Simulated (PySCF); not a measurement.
# [GeF3]− (SMILES [F][Ge-]([F])[F]): SVWN5/def2-SVP

What is the vertical ionisation energy of [GeF3]− at SVWN5/def2-SVP? 

Program for the calculation: PySCF 2.14.0.

## 1. The molecule

The species is [GeF3]− (4 atoms), meant as a singlet with charge -1. As SMILES, `[F][Ge-]([F])[F]`. The shape comes from GFN2-xTB, which is rough for such elements, and wasn't checked as a minimum.

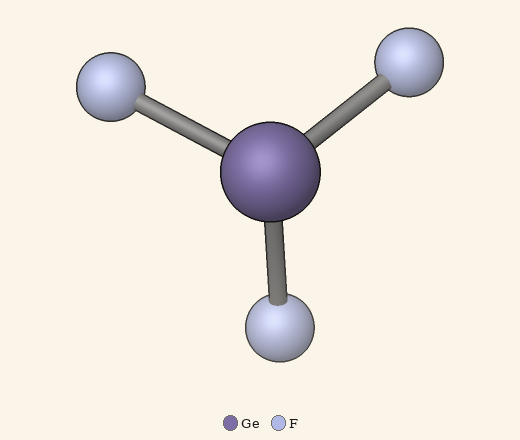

The structure, seen from a chosen angle (germanium purple, fluorine light blue).

## 2. The energy at SVWN5/def2-SVP

start.xyz reads:

```xyz
4
F3Ge
Ge    -0.007690     0.004630     0.667770
F      1.806220    -0.034700    -0.209550
F     -0.868040     1.590930    -0.240550
F     -0.930480    -1.560860    -0.217670
```

run.py reads:

```python
from pyscf import gto, dft

mol = gto.M(
    atom='start.xyz',
    basis='def2-svp',
    max_memory=1860,
    charge=-1,
    verbose=4,
)

mf = dft.RKS(mol, xc='svwn')
mf.conv_tol = 1e-10
mf.grids.level = 2
mf.kernel()
if not mf.converged:
    mf = mf.newton().run(mf.mo_coeff, mf.mo_occ)

e_tot = mf.e_tot
print(f'total energy: {e_tot:.8f} hartree')
```

Started as:

```bash
$ OMP_NUM_THREADS=1 python run.py
```

The log of the run:

```text
PySCF version 2.14.0

[INPUT] num. atoms = 4
[INPUT] num. electrons = 60
[INPUT] charge = -1
[INPUT] spin (= nelec alpha-beta = 2S) = 0
[INPUT] symmetry False subgroup None
[INPUT] Mole.unit = angstrom
[INPUT] Symbol           X                Y                Z      unit          X                Y                Z       unit  Magmom
[INPUT]  1 Ge    -0.007690000000   0.004630000000   0.667770000000 AA   -0.014531993898   0.008749431957   1.261902414201 Bohr   0.0
[INPUT]  2 F      1.806220000000  -0.034700000000  -0.209550000000 AA    3.413261120712  -0.065573496522  -0.395992109403 Bohr   0.0
[INPUT]  3 F     -0.868040000000   1.590930000000  -0.240550000000 AA   -1.640357865167   3.006421983354  -0.454573619264 Bohr   0.0
[INPUT]  4 F     -0.930480000000  -1.560860000000  -0.217670000000 AA   -1.758352364385  -2.949597918789  -0.411336685534 Bohr   0.0

nuclear repulsion = 267.422101533384
number of shells = 30
number of NR pGTOs = 146
number of NR cGTOs = 74
basis = def2-svp
ecp = {}

******** <class 'pyscf.dft.rks.RKS'> ********
method = RKS
initial guess = minao
damping factor = 0
level_shift factor = 0
DIIS = <class 'pyscf.scf.diis.CDIIS'>
diis_start_cycle = 1
diis_space = 8
diis_damp = 0
SCF conv_tol = 1e-10
SCF conv_tol_grad = None
SCF max_cycles = 50
direct_scf = True
direct_scf_tol = 1e-13
XC library pyscf.dft.libxc version 7.0.0
    S. Lehtola, C. Steigemann, M. J.T. Oliveira, and M. A.L. Marques.,  SoftwareX 7, 1–5 (2018)
XC functionals = svwn
    P. A. M. Dirac.,  Math. Proc. Cambridge Philos. Soc. 26, 376 (1930)
    F. Bloch.,  Z. Phys. 57, 545 (1929)
    S. H. Vosko, L. Wilk, and M. Nusair.,  Can. J. Phys. 58, 1200 (1980)
radial grids:
    Treutler-Ahlrichs [JCP 102, 346 (1995); DOI:10.1063/1.469408] (M4) radial grids

becke partition: Becke, JCP 88, 2547 (1988); DOI:10.1063/1.454033
pruning grids: <function nwchem_prune>
grids dens level: 2
symmetrized grids: False
atomic radii adjust function: <function treutler_atomic_radii_adjust>
small_rho_cutoff = 0
Set gradient conv threshold to 1e-05
Initial guess from minao.
tot grids = 47856
init E= -2370.16435489026
  HOMO = -0.293730902349393  LUMO = -0.0718072888865042  gap/eV = 6.03885
cycle= 1 E= -2370.82052846986  delta_E= -0.656  |g|= 1.34  |ddm|= 1.61
  HOMO = 0.142735913156485  LUMO = 0.220042268037272  gap/eV = 2.10361
cycle= 2 E= -2367.9511285298  delta_E= 2.87  |g|= 4.01  |ddm|= 3.48
  HOMO = -0.00392224649157713  LUMO = 0.186320022905523  gap/eV = 5.17676
cycle= 3 E= -2371.12789339452  delta_E= -3.18  |g|= 0.168  |ddm|= 2.93
  HOMO = -0.0247205913492761  LUMO = 0.162867666091588  gap/eV = 5.10454
cycle= 4 E= -2371.13086743484  delta_E= -0.00297  |g|= 0.155  |ddm|= 0.342
  HOMO = -0.0255367299923517  LUMO = 0.162364981512932  gap/eV = 5.11307
cycle= 5 E= -2371.1346916773  delta_E= -0.00382  |g|= 0.0748  |ddm|= 0.125
  HOMO = -0.0244134332495056  LUMO = 0.164168714909261  gap/eV = 5.13158
cycle= 6 E= -2371.13572687287  delta_E= -0.00104  |g|= 0.0237  |ddm|= 0.0643
  HOMO = -0.0235116314938892  LUMO = 0.165262498586833  gap/eV = 5.13681
cycle= 7 E= -2371.13582978615  delta_E= -0.000103  |g|= 0.0052  |ddm|= 0.0204
  HOMO = -0.0238077093671101  LUMO = 0.165080949185883  gap/eV = 5.13992
cycle= 8 E= -2371.13583477833  delta_E= -4.99e-06  |g|= 0.000596  |ddm|= 0.00337
  HOMO = -0.0238050023324017  LUMO = 0.165077347392225  gap/eV = 5.13975
cycle= 9 E= -2371.13583482449  delta_E= -4.62e-08  |g|= 0.000406  |ddm|= 0.00064
  HOMO = -0.0238014102837294  LUMO = 0.165078232418252  gap/eV = 5.13968
cycle= 10 E= -2371.13583485537  delta_E= -3.09e-08  |g|= 6.68e-05  |ddm|= 0.000368
  HOMO = -0.0238009692274717  LUMO = 0.165082258398856  gap/eV = 5.13977
cycle= 11 E= -2371.1358348568  delta_E= -1.43e-09  |g|= 5.18e-06  |ddm|= 9.95e-05
  HOMO = -0.0238008994495629  LUMO = 0.165082127416668  gap/eV = 5.13977
cycle= 12 E= -2371.13583485681  delta_E= -9.09e-12  |g|= 7.23e-07  |ddm|= 4.68e-06
  HOMO = -0.0238009770205054  LUMO = 0.165082072779691  gap/eV = 5.13977
Extra cycle  E= -2371.13583485681  delta_E= 1.82e-12  |g|= 1.74e-06  |ddm|= 2.2e-06
converged SCF energy = -2371.13583485681
total energy: -2371.13583486 hartree
```

Wall time 2.7 s (1 thread of Arm Neoverse V1, shared host); peak memory 0.19 GiB.

## 3. Doublet neutral GeF3, same level

calc.py reads:

```python
from pyscf import gto, dft

system = gto.M(
    atom='''
Ge    -0.014532     0.008749     1.261902
F      3.413261    -0.065573    -0.395992
F     -1.640358     3.006422    -0.454574
F     -1.758352    -2.949598    -0.411337
''',
    basis='def2-svp',
    spin=1,
    unit='bohr',
    max_memory=1860,
    verbose=3,
)

calc0 = dft.UKS(system)
calc0.xc = 'svwn'
calc0.grids.level = 2
calc0.conv_tol = 1e-10
calc0.kernel()
if not calc0.converged:
    calc0 = calc0.newton().run(calc0.mo_coeff, calc0.mo_occ)

etot = calc0.e_tot
print(f'total energy: {etot:.8f} hartree')
```

Started as:

```bash
$ OMP_NUM_THREADS=1 python calc.py
```

The log of the run:

```text
converged SCF energy = -2370.98046421418  <S^2> = 0.75184225  2S+1 = 2.0018414
total energy: -2370.98046421 hartree
```

Run time: 4.8 s. Hardware: 1 thread of Arm Neoverse V1, shared host; peak memory 0.2 GiB.

## 4. Results

At SVWN5/def2-SVP:

```
                                                              quantity           value
                                         singlet [GeF3]−: total energy  -2371.13583 Eh
                                          singlet [GeF3]−: HOMO energy        -0.65 eV
                                          singlet [GeF3]−: LUMO energy         4.49 eV
singlet [GeF3]−: HOMO–LUMO gap (to an unbound level, set by the basis)         5.14 eV
                                    doublet neutral GeF3: total energy  -2370.98046 Eh
                                   doublet neutral GeF3: dipole moment          3.16 D
              doublet neutral GeF3: HOMO energy (highest over α and β)        -8.58 eV
               doublet neutral GeF3: LUMO energy (lowest over α and β)        -7.83 eV
                                            doublet neutral GeF3: ⟨S²⟩           0.752
                   vertical detachment energy (to the doublet neutral)        4.228 eV
```

In words: Removing an electron at fixed nuclei costs 4.23 eV (97 kcal/mol). −ε(HOMO) before ionisation, 0.65 eV, is 3.58 eV below this ionisation energy. Mulliken charges (doublet neutral GeF3) run from -0.29 on F2 to +0.88 on Ge1.
